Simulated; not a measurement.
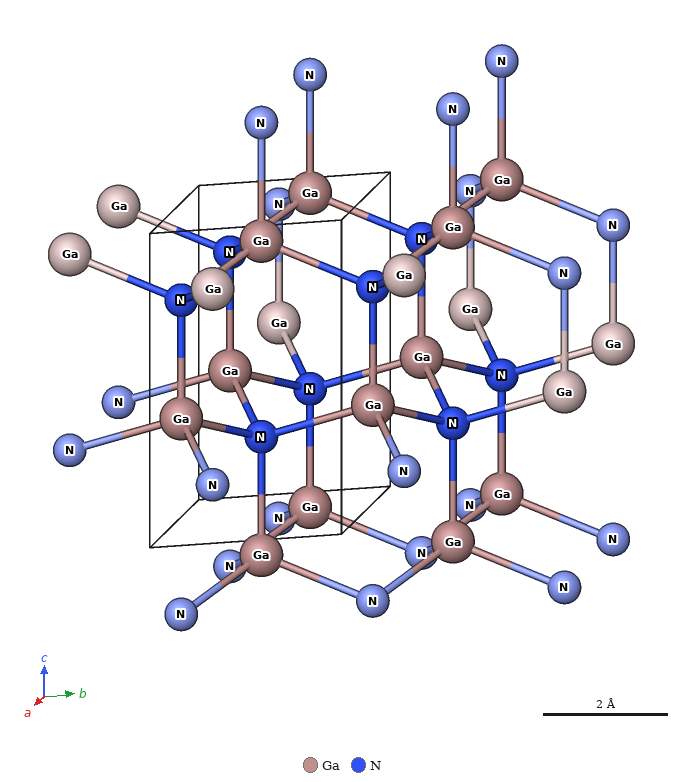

Figure 1. The structure as given in the input (ball-and-stick view of the cell of the calculation, repeated 2 × 2 × 1, seen slightly off an axis; neighbours outside the cell are drawn fainter). Near neighbours in the crystal (not all of them lie inside the picture): Ga has 4 N at 1.97 to 1.98 Å; N has 4 Ga at 1.97 to 1.98 Å.

Geometry relaxation of GaN

GaN (P6₃mc, 4 atoms in the cell), computed with DFT PBE, scalar-relativistic, plane waves, PAW, no spin polarisation.

The structure was made by swapping elements on the sites of another compound; it need not be a known phase. It belongs to a series of runs on one base structure; here: P -> N on all its sites, cell and atoms relaxed.

### The program's output
```
Engine: dft, aarch64-unknown-linux-gnu
Pseudopotentials: kind: paw
Pseudopotential: Ga, paw, valence charge 13, recommended cutoff 420 eV (normal), Ga.paw
Pseudopotential: N, paw, valence charge 5, recommended cutoff 420 eV (normal), N.paw
Functional definition: PBE
  parameter kappa = 0.804
  parameter beta = 0.06672455060314922
  exchange = pbe_x(kappa = kappa, mu = beta*pi^2/3)
  correlation = pbe_c(beta = beta)
Crystal: 4 atoms, lattice volume = 47.129 Å³
Basis set: ecut = 420 eV, 941 PW (Γ), exchange–correlation on 48×48×72 points (8 copies of the dense FFT grid, shifted against one another)
Bands: 22, of which v1, the nominal top of the filled ones, is band 18 counted from 1 (17 counted from 0)
Symmetry: 12 space group operations
Space group: P63mc (ITA 186), of the structure as read, at distance tolerance 3.6e-5 Å
k-points: 76 of 864 (time reversal used)
Non-local potential: Ga, projectors of the file, l = 0: 2, l = 1: 2, l = 2: 3, l = 3: 1
Non-local potential: N, projectors of the file, l = 0: 2, l = 1: 2, l = 2: 1
PAW form: soft (Blöchl's): semilocal exchange-correlation on the pseudo side does not see the compensation charge
PAW one-centre angular grid: Ga, 590 points (default); XC on 64 Gauss nodes
PAW one-centre angular grid: N, 110 points (default); XC on 64 Gauss nodes
Initial density: superposition of atomic densities (neutral atoms: chi_scale 0, normalization atom), corrected by the library's trained network
Initial wavefunctions: pseudopotential atomic-orbital guess
Functional: x = pbe(κ = 0.804, μ = 0.2195149727645171), c = pbe(β = 0.06672455060314922)
SCF iter   1: F=—  HF=-8335.836728 eV  |F-HF|=—  |Δ(HF+E_count)|=         —  Δρ=8.82e-4  dr2=2.54e-4  ethr=1.77e-3  ⟨swp⟩=5.3  Hψ=6858  notcnv=0
preconditioner: auto → Resta (q_TF=auto, 2.609 Å⁻¹)  ε∞=4.9  [insulator: Δε(μ)=1.690 eV  Ē_g=16.365 eV  σ=0.020 eV  W_gap=1.00  n_scr=22 (ndim 8)  ℏωp=32.5 eV  f_vac=0.011  D(μ)=0.00/eV (n_scr^D=0)  ε∞_Penn≈4.9]
SCF iter   2: F=—  HF=-8335.837289 eV  |F-HF|=—  |Δ(HF+E_count)|=   5.61e-4  Δρ=3.94e-4  dr2=3.02e-5  ethr=7.07e-7  ⟨swp⟩=2.1  Hψ=3835  notcnv=0
SCF iter   3: F=—  HF=-8335.837412 eV  |F-HF|=—  |Δ(HF+E_count)|=   1.23e-4  Δρ=1.90e-4  dr2=8.09e-6  ethr=8.40e-8  ⟨swp⟩=2.0  Hψ=2881  notcnv=0
SCF iter   4: F=—  HF=-8335.837442 eV  |F-HF|=—  |Δ(HF+E_count)|=   3.02e-5  Δρ=6.15e-5  dr2=1.34e-6  ethr=2.25e-8  ⟨swp⟩=2.0  Hψ=3003  notcnv=0
SCF iter   5: F=—  HF=-8335.837445 eV  |F-HF|=—  |Δ(HF+E_count)|=   3.22e-6  Δρ=2.10e-5  dr2=1.11e-7  ethr=3.71e-9  ⟨swp⟩=2.0  Hψ=3038  notcnv=0
SCF iter   6: F=-8335.837446 eV  HF=-8335.837446 eV  |F-HF|=2.36e-9  |Δ(HF+E_count)|=   2.89e-7  Δρ=4.83e-6  dr2=9.16e-9  ethr=2.78e-10  ⟨swp⟩=5.0  Hψ=7109  notcnv=0
SCF 1 converged in 6 iterations: F = -8335.837446 eV  dr2 = 9.16e-9
  greatest PAW one-centre occupation: 0.995 electrons in one spin orbital (limit 2), on the Ga atom at site 1 (counted from 0), in its partial waves of l = 2
relax step   1: F+E_penalty+E_count = -8335.83744575 eV  Δ(F+E_penalty+E_count) = +0.000e0 eV  max|allowed force component| = 2.228e-4 eV/Å  Δτ_max = 0.0000 Å  P = -0.347 GPa  Ω = 47.129 Å³  (6 SCF iters, dr2 threshold 1.00e-7 eV, accepted)
Crystal: 4 atoms, lattice volume = 47.072 Å³
Initial density: handed on by an earlier stage of this run
Initial wavefunctions: those handed on with the density
iter 1 solved again at ethr=7.34e-8 eV; its pass at ethr=3.10e-3 eV (dr2=2.64e-5 eV) is discarded
SCF iter   1: F=—  HF=-8335.837700 eV  |F-HF|=—  |Δ(HF+E_count)|=         —  Δρ=2.27e-4  dr2=2.70e-5  ethr=7.34e-8  ⟨swp⟩=2.6  Hψ=8280  notcnv=0
preconditioner: auto → Resta (q_TF=auto, 2.609 Å⁻¹)  ε∞=4.9  [insulator: Δε(μ)=1.706 eV  Ē_g=16.377 eV  σ=0.020 eV  W_gap=1.00  n_scr=22 (ndim 8)  ℏωp=32.5 eV  f_vac=0.012  D(μ)=0.00/eV (n_scr^D=0)  ε∞_Penn≈4.9]
SCF iter   2: F=—  HF=-8335.837707 eV  |F-HF|=—  |Δ(HF+E_count)|=   6.46e-6  Δρ=5.15e-5  dr2=1.18e-6  ethr=7.34e-8  ⟨swp⟩=2.0  Hψ=2129  notcnv=0
SCF iter   3: F=—  HF=-8335.837707 eV  |F-HF|=—  |Δ(HF+E_count)|=   6.39e-8  Δρ=3.01e-5  dr2=3.88e-7  ethr=9.39e-10  ⟨swp⟩=4.8  Hψ=6400  notcnv=0
SCF iter   4: F=-8335.837707 eV  HF=-8335.837707 eV  |F-HF|=1.48e-8  |Δ(HF+E_count)|=   1.43e-7  Δρ=6.13e-6  dr2=1.71e-8  ethr=9.39e-10  ⟨swp⟩=4.9  Hψ=6865  notcnv=0
SCF 2 converged in 4 iterations: F = -8335.837707 eV  dr2 = 1.71e-8
relax step   2: F+E_penalty+E_count = -8335.83770686 eV  Δ(F+E_penalty+E_count) = -2.611e-4 eV  max|allowed force component| = 1.461e-4 eV/Å  Δτ_max = 0.0001 Å  P = -0.135 GPa  Ω = 47.072 Å³  energy of the carried Pulay correction = +1.744e-4 eV  (4 SCF iters, dr2 threshold 3.38e-7 eV, accepted)
Crystal: 4 atoms, lattice volume = 47.036 Å³
iter 1 solved again at ethr=3.05e-8 eV; its pass at ethr=3.10e-3 eV (dr2=1.10e-5 eV) is discarded
SCF iter   1: F=—  HF=-8335.837825 eV  |F-HF|=—  |Δ(HF+E_count)|=         —  Δρ=1.45e-4  dr2=1.12e-5  ethr=3.05e-8  ⟨swp⟩=2.5  Hψ=8071  notcnv=0
preconditioner: auto → Resta (q_TF=auto, 2.609 Å⁻¹)  ε∞=4.9  [insulator: Δε(μ)=1.711 eV  Ē_g=16.382 eV  σ=0.020 eV  W_gap=1.00  n_scr=22 (ndim 8)  ℏωp=32.5 eV  f_vac=0.012  D(μ)=0.00/eV (n_scr^D=0)  ε∞_Penn≈4.9]
SCF iter   2: F=—  HF=-8335.837835 eV  |F-HF|=—  |Δ(HF+E_count)|=   1.02e-5  Δρ=3.24e-5  dr2=5.48e-7  ethr=3.05e-8  ⟨swp⟩=2.0  Hψ=2127  notcnv=0
SCF iter   3: F=—  HF=-8335.837835 eV  |F-HF|=—  |Δ(HF+E_count)|=   5.59e-8  Δρ=1.97e-5  dr2=1.82e-7  ethr=1.28e-10  ⟨swp⟩=4.1  Hψ=5897  notcnv=0
SCF iter   4: F=-8335.837835 eV  HF=-8335.837835 eV  |F-HF|=4.14e-9  |Δ(HF+E_count)|=   7.85e-8  Δρ=2.66e-6  dr2=2.84e-9  ethr=1.28e-10  ⟨swp⟩=2.5  Hψ=6618  notcnv=0
SCF 3 converged in 4 iterations: F = -8335.837835 eV  dr2 = 2.84e-9
relax step   3: F+E_penalty+E_count = -8335.83783496 eV  Δ(F+E_penalty+E_count) = -1.281e-4 eV  max|allowed force component| = 1.658e-4 eV/Å  Δτ_max = 0.0000 Å  P = +0.001 GPa  Ω = 47.036 Å³  energy of the carried Pulay correction = +2.872e-4 eV  (4 SCF iters, dr2 threshold 4.61e-8 eV, accepted)
Initial wavefunctions: pseudopotential atomic-orbital guess (no wavefunctions were taken with the density)
iter 1 solved again at ethr=2.11e-8 eV; its pass at ethr=3.10e-3 eV (dr2=7.58e-6 eV) is discarded
SCF iter   1: F=—  HF=-8335.837536 eV  |F-HF|=—  |Δ(HF+E_count)|=         —  Δρ=1.15e-5  dr2=1.19e-8  ethr=2.11e-8  ⟨swp⟩=3.1  Hψ=11942  notcnv=0
preconditioner: auto → Resta (q_TF=auto, 2.609 Å⁻¹)  ε∞=4.9  [insulator: Δε(μ)=1.710 eV  Ē_g=16.382 eV  σ=0.020 eV  W_gap=1.00  n_scr=22 (ndim 8)  ℏωp=32.5 eV  f_vac=0.012  D(μ)=0.00/eV (n_scr^D=0)  ε∞_Penn≈4.9]
SCF iter   2: F=—  HF=-8335.837551 eV  |F-HF|=—  |Δ(HF+E_count)|=   1.43e-5  Δρ=6.69e-6  dr2=5.80e-9  ethr=3.30e-11  ⟨swp⟩=2.0  Hψ=3040  notcnv=0
SCF iter   3: F=—  HF=-8335.837551 eV  |F-HF|=—  |Δ(HF+E_count)|=   8.68e-9  Δρ=2.58e-6  dr2=9.11e-10  ethr=1.61e-11  ⟨swp⟩=2.9  Hψ=3581  notcnv=0
SCF iter   4: F=-8335.837551 eV  HF=-8335.837551 eV  |F-HF|=8.37e-11  |Δ(HF+E_count)|=   1.97e-9  Δρ=4.57e-7  dr2=7.45e-11  ethr=1.00e-12  ⟨swp⟩=2.7  Hψ=6698  notcnv=0
SCF 4 converged in 4 iterations: F = -8335.837551 eV  dr2 = 7.45e-11
relax step   4: F+E_penalty+E_count = -8335.83755062 eV  Δ(F+E_penalty+E_count) = +2.843e-4 eV  max|allowed force component| = 1.631e-4 eV/Å  Δτ_max = 0.0000 Å  P = -0.007 GPa  Ω = 47.036 Å³  stress off target by 1.08e-2 GPa  SCF on the basis re-selected at this cell (its energy is not comparable with the rows above)  (4 SCF iters)
```

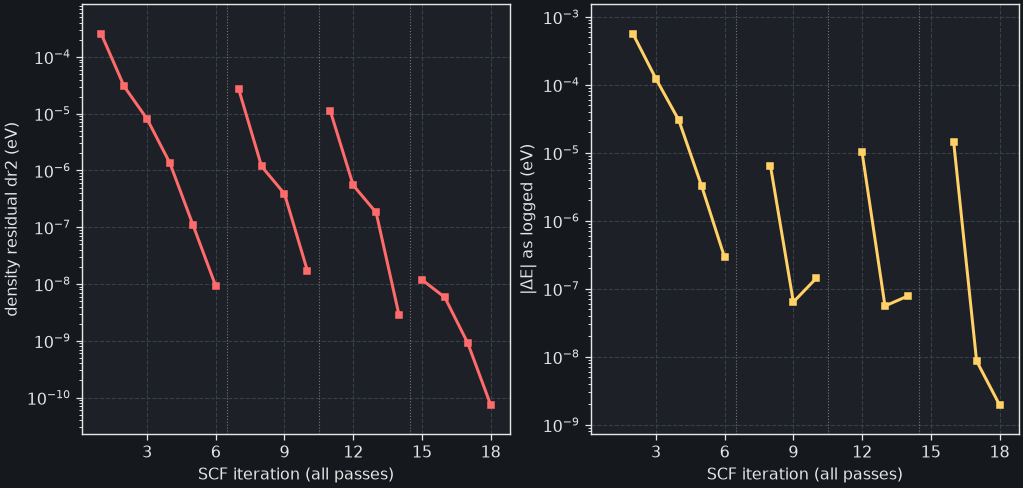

Figure 2. Convergence of the self-consistent field: density residual dr2 and size of the energy change against the SCF iteration. The dotted lines part the SCF passes of the relaxation: geometry steps, rejected trials and re-solves on a re-selected basis. The passes take 6, 4, 4 and 4 iterations.

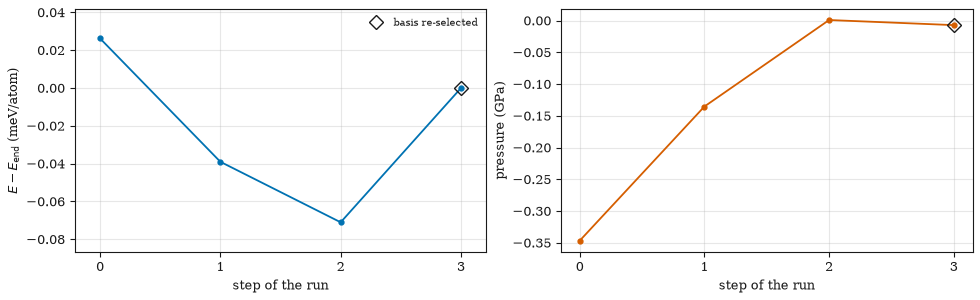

Figure 3. Progress of the relaxation, step by step (the first geometry is step 0 here and step 1 in the log). The energy falls by 0.1 meV per atom in 2 geometry steps. The largest force component goes from 0.00022 to 0.00016 eV/Å. Pressure: −0.35 GPa at the start and −0.01 GPa at the end. No atom moves by more than 0.005 Å relative to the cell. The volume changes by −0.2 %, with a = b 3.221 → 3.218 Å (−0.1 %), c 5.246 → 5.243 Å (−0.1 %). The space group stays P6_3mc (No. 186). A last SCF at the same geometry on a re-selected plane-wave basis shifts the energy by +0.1 meV per atom. (Atoms are counted from 1 in the order of the input.)

```
basis re-selected at this cell: Δ(F+E_penalty+E_count) = +2.843e-4 eV, ΔP = -0.008 GPa vs the last step (what re-selecting the basis moved, of the pressure what is left beyond the Pulay correction that the steps carried, after the strain that the cell walked since its last selection, with what the two solves' SCF thresholds leave and, on support functions, any second-order correction that the steps lacked; it is no measure of the basis error at this ecutwfc). This SCF's stress stands 1.08e-2 GPa from its target on what of the cell is left free (relax.cell.stress_tol is 1.00e-1 GPa) and its largest allowed force component is 1.63e-4 eV/Å (relax.f_tol is 1.00e-2 eV/Å): within both
SCF converged after 4 iterations
Free energy (F): -8335.837551 eV
Harris-Foulkes:  -8335.837551 eV  (|F-HF|=8.37e-11)
Internal energy: -8335.837551 eV  (E = F + TS)
E sigma→0 (E₀):  -8335.837551 eV
Fermi energy:    10.114957 eV
--- Per-component energies (eV) ---
  E_band       = -24.130403
  E_kinetic    = 492.176756
  E_local      = -3949.777770  (includes V_loc(G=0)·N_el)
  E_nonlocal   = 948.673918
  E_hartree    = 1813.696314
  E_xc         = -256.801567
  E_vxc        = -267.223405  (∫ρ·V_xc dr)
  E_paw        = -4240.955757  (= ΣΔE_a)
  E_vpaw       = -875.372757  (= ΣTr[D̂ρ^β])
  E_aug_tail   = 0.000157  (compensation charges beyond the density's cutoff)
  E_ewald      = -3142.849602
  E_smearing   = -0.000000  (= −TS)
  E_closure    = -0.000000  (closes the sum)
  Σ components = -8335.837551   (vs F -8335.837551, Δ=0.00e0)
--- Forces (eV/Å), atoms counted from 1 ---
  atom   1  Ga    -0.00000000     0.00000000    -0.00016283
  atom   2  Ga     0.00000000    -0.00000000    -0.00016283
  atom   3  N     -0.00000000     0.00000000     0.00016333
  atom   4  N      0.00000000    -0.00000000     0.00016333
  max |Σ_I F_I| component: 1.01e-6 eV/Å
--- Stress (GPa, compression-positive) ---
       -0.010839       0.000000      -0.000000
        0.000000      -0.010839       0.000000
       -0.000000       0.000000       0.000370
  P = ⅓ Tr σ = -0.0071 GPa (-0.071 kbar)
--- Band table (eV; the first three rows and the last of 76) ---
  k-point 0: bands = ["-6.4728", "-5.6713", "-4.2041", "-4.1901", "-4.1901", "-4.1349", "-4.1349", "-3.9618", "-3.9618", "-3.8724", "-3.8724", "-2.6178", "2.4001", "8.2642", "8.2642", "9.2238", "9.2599", "9.2599", "10.9699", "13.3265", "18.2803", "18.9954"]
  k-point 1: bands = ["-6.3975", "-5.6955", "-4.1888", "-4.1888", "-4.1793", "-4.1407", "-4.1407", "-3.9536", "-3.9536", "-3.8764", "-3.8764", "-2.8777", "2.8715", "8.3279", "8.3279", "8.3965", "9.1904", "9.1904", "11.6762", "13.3807", "18.0900", "19.0296"]
  k-point 2: bands = ["-6.1999", "-5.7843", "-4.1832", "-4.1832", "-4.1552", "-4.1552", "-4.0792", "-3.9331", "-3.9331", "-3.8888", "-3.8888", "-3.3973", "4.0198", "6.9823", "8.5037", "8.5037", "9.0020", "9.0020", "12.6707", "13.4673", "17.6977", "18.1303"]
  k-point 75: bands = ["-5.5222", "-5.5222", "-4.0796", "-4.0796", "-4.0662", "-4.0662", "-3.9419", "-3.9419", "-3.9199", "-3.9199", "-2.1853", "-2.1853", "3.2336", "3.2336", "5.2236", "5.2236", "7.8409", "7.8409", "15.4876", "15.4876", "16.5086", "16.5086"]
--- Relaxed structure (3 steps of the walk, 3 accepted, 1 SCFs on fresh bases) ---
  F+E_penalty+E_count = -8335.83755062 eV   max|allowed force component| = 1.631e-4 eV/Å   (the final SCF, on the basis selected at the relaxed cell)
  cell:  # Å, volume = 47.0356 Å³
    - [3.2184815937459477, 0.0, -4.570507433172595e-34]
    - [-1.6092407968729738, 2.787286821796618, 1.2200057430873451e-33]
    - [-5.623250167556053e-34, 7.458818875100258e-34, 5.243175441554823]
  atoms:
    - { symbol: Ga, position: [0.6666666666666666, 0.3333333333333333, 0.49863477404009904] }
    - { symbol: Ga, position: [0.3333333333333333, 0.6666666666666666, -0.0013652259599009266] }
    - { symbol: N, position: [0.6666666666666666, 0.3333333333333333, 0.875365225959901] }
    - { symbol: N, position: [0.3333333333333333, 0.6666666666666666, 0.37536522595990096] }
```

### Trajectory as extended XYZ (Å, eV, eV/Å), 4 frames, from step=1 to step=4
```
4
Lattice="3.2208 0.0000 0.0000 -1.6104 2.7893 0.0000 0.0000 0.0000 5.2459" Properties=species:S:1:pos:R:3:forces:R:3 step=1 energy=-8335.83745 pressure_GPa=-0.35
Ga    1.6104    0.9298    2.6157    0.0000   0.0000   0.0002
Ga    0.0000    1.8595   -0.0073    0.0000   0.0000   0.0002
N     1.6104    0.9298    4.5922    0.0000   0.0000  -0.0002
N     0.0000    1.8595    1.9693    0.0000   0.0000  -0.0002
4
Lattice="3.2193 0.0000 0.0000 -1.6096 2.7880 0.0000 0.0000 0.0000 5.2446" Properties=species:S:1:pos:R:3:forces:R:3 step=2 energy=-8335.83771 pressure_GPa=-0.14
Ga    1.6096    0.9293    2.6152    0.0000   0.0000  -0.0002
Ga    0.0000    1.8587   -0.0072    0.0000   0.0000  -0.0002
N     1.6096    0.9293    4.5910    0.0000   0.0000   0.0001
N     0.0000    1.8587    1.9686    0.0000   0.0000   0.0001
4
Lattice="3.2185 0.0000 0.0000 -1.6092 2.7873 0.0000 0.0000 0.0000 5.2432" Properties=species:S:1:pos:R:3:forces:R:3 step=3 energy=-8335.83784 pressure_GPa=0.00
Ga    1.6092    0.9291    2.6144    0.0000   0.0000  -0.0002
Ga    0.0000    1.8582   -0.0072    0.0000   0.0000  -0.0002
N     1.6092    0.9291    4.5897    0.0000   0.0000   0.0002
N     0.0000    1.8582    1.9681    0.0000   0.0000   0.0002
4
Lattice="3.2185 0.0000 0.0000 -1.6092 2.7873 0.0000 0.0000 0.0000 5.2432" Properties=species:S:1:pos:R:3:forces:R:3 step=4 energy=-8335.83755 pressure_GPa=-0.01
Ga    1.6092    0.9291    2.6144    0.0000   0.0000  -0.0002
Ga    0.0000    1.8582   -0.0072    0.0000   0.0000  -0.0002
N     1.6092    0.9291    4.5897    0.0000   0.0000   0.0002
N     0.0000    1.8582    1.9681    0.0000   0.0000   0.0002
```

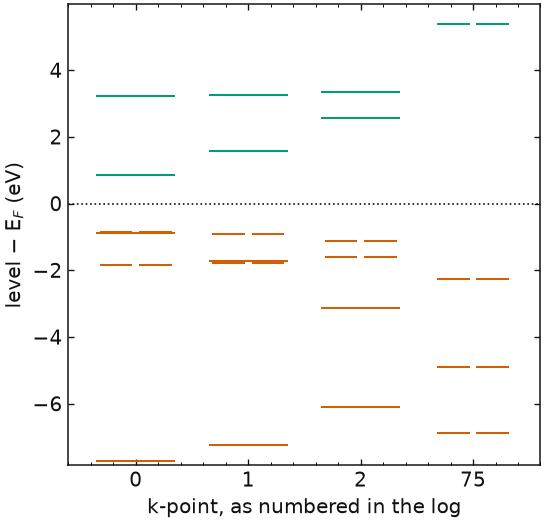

Figure 4. Kohn–Sham levels near the Fermi level (dotted) at the few k-points that the log prints; levels within 0.02 eV of each other stand side by side. Among these points the highest filled and lowest empty levels are 1.71 eV apart, which is the gap on the mesh.

The run was set up as follows.

### The input
```yaml
crystal:
  lattice:
    - [3.2208182042, 0.0, 0.0]
    - [-1.6104091021, 2.7893103858, 0.0]
    - [0.0, 0.0, 5.2459336447]
  atoms:
    - { symbol: Ga, position: [0.6666666667, 0.3333333333, 0.4986128607] }
    - { symbol: Ga, position: [0.3333333333, 0.6666666667, -0.0013871393] }
    - { symbol: "N", position: [0.6666666667, 0.3333333333, 0.8753871393] }
    - { symbol: "N", position: [0.3333333333, 0.6666666667, 0.3753871393] }
basis:
  ecutwfc: 420
kpoints:
  mp_grid: { grid: [12, 12, 6] }
hamiltonian:
  xc: pbe
scf:
  occupations: { method: gaussian, width: 0.02 }
output:
  forces: true
  stress: true
  eigenvalues: true
relax:
  adjacent_minimum: "off"
  f_tol: 0.01
  max_steps: 60
  cell: { stress_tol: 0.1 }
```

Command:
```bash
dft run input.yaml --threads 1 --pin off --max-ram 2560MiB --backend cpu --events-out ev --progress --plain --runs-dir out
```

### Results in brief

```json
{"quantity": "outcome", "value": "converged"}
{"quantity": "space group (tolerance 0.01 Å)", "value": "P6₃mc (186)"}
{"quantity": "electrons treated", "value": "36"}
{"quantity": "free energy", "value": "−8335.8376 eV"}
{"quantity": "Fermi energy", "value": "10.115 eV"}
{"quantity": "gap on the k-point mesh", "value": "1.71 eV"}
{"quantity": "pressure", "value": "−0.01 GPa"}
{"quantity": "final volume", "value": "47.04 Å³"}
{"quantity": "largest force (length of the vector) at the end", "value": "under 0.001 eV/Å"}
{"quantity": "final cell", "value": "a = 3.218 Å, b = 3.218 Å, c = 5.243 Å, α = 90.00°, β = 90.00°, γ = 120.00°"}
{"quantity": "hardware", "value": "1 thread of Arm Neoverse V2, 24 GiB of memory available, shared host"}
{"quantity": "wall time", "value": "27 s"}
{"quantity": "peak memory", "value": "0.38 GiB"}
```
